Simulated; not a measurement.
# How the atoms of TiSi₂ vibrate

TiSi₂, orthorhombic, space group Cmcm (No. 63), a = 3.486 Å, b = 13.259 Å and c = 3.532 Å. Drawn are two of the zone-centre modes. The arrows give direction and relative size of each atom's displacement. Modes computed with LDA by linear response (a plane-wave cutoff of 420 eV and 12 × 12 × 12 k-points), at the computed lattice constants.

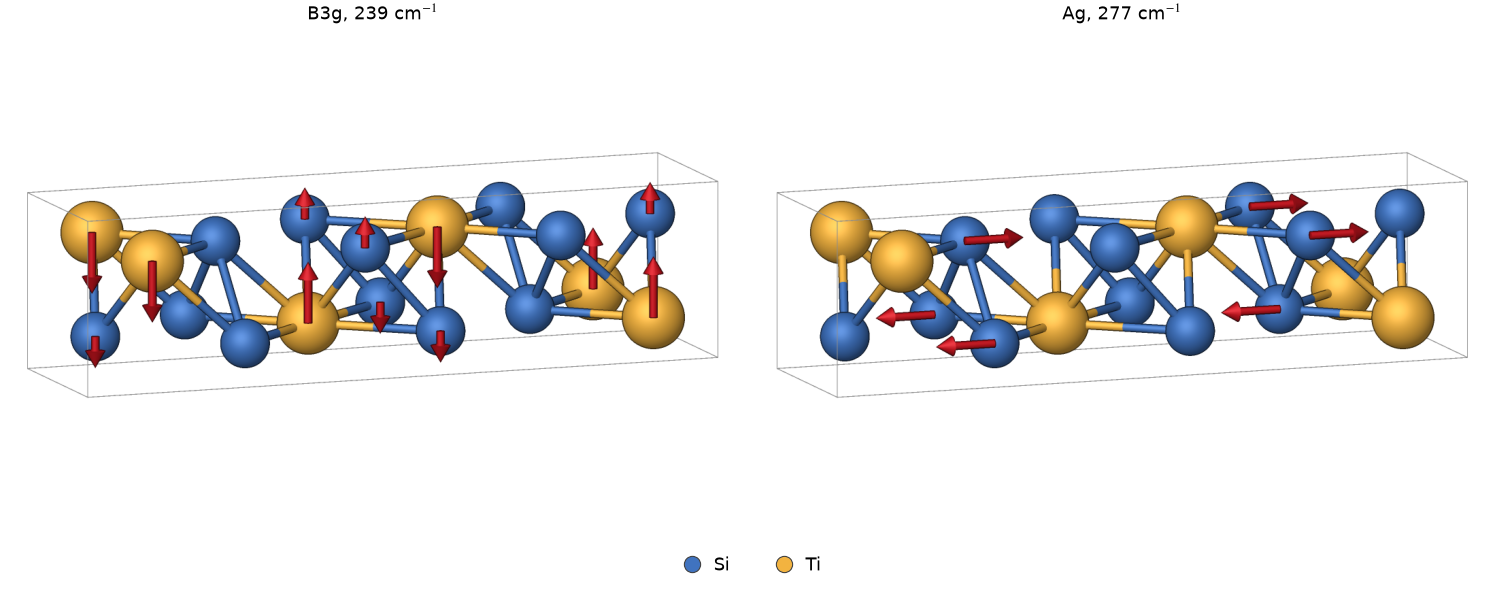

The B3g mode at 239 cm⁻¹: Ti has 86 % of the kinetic energy. The Ag mode at 277 cm⁻¹: only Si atoms move.

The structure is taken as given: this run doesn't tell whether it is the form that the compound takes at room conditions.

Cost of the run (DFPT phonons, LDA, TiSi2, 6 atoms, k-mesh 12×12×12, cutoff 420 eV): 3.1 min of wall time on 4 threads of Intel Xeon Platinum 8259CL at 2.50GHz (Skylake/Cascade Lake), shared host.
